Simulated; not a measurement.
# Thermal expansion of CaSe

CaSe (space group Fm3̄m, No. 225); a = 5.791 Å. Computed with LDA phonons from the program in the quasi-harmonic approximation.

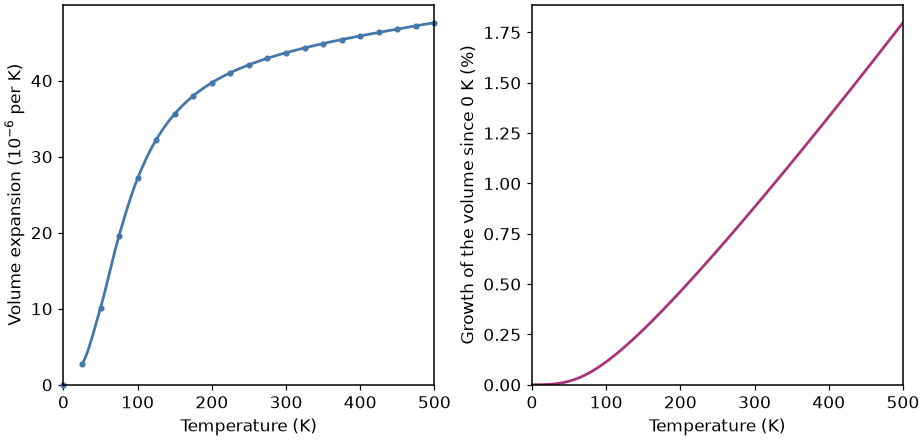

At 300 K the volume grows by 43.7 × 10⁻⁶ per kelvin, which is 14.6 × 10⁻⁶ for a length. From 0 to 500 K the volume grows by 1.80 % in all. These are quasi-harmonic values: phonons at several volumes, no other anharmonic effects.

Measured cost: 1.7 min on 4 threads of Arm Neoverse V2, shared host (DFPT phonons, LDA, CaSe, 2 atoms, k-mesh 8×8×8, cutoff 420 eV, q-mesh 4×4×4).
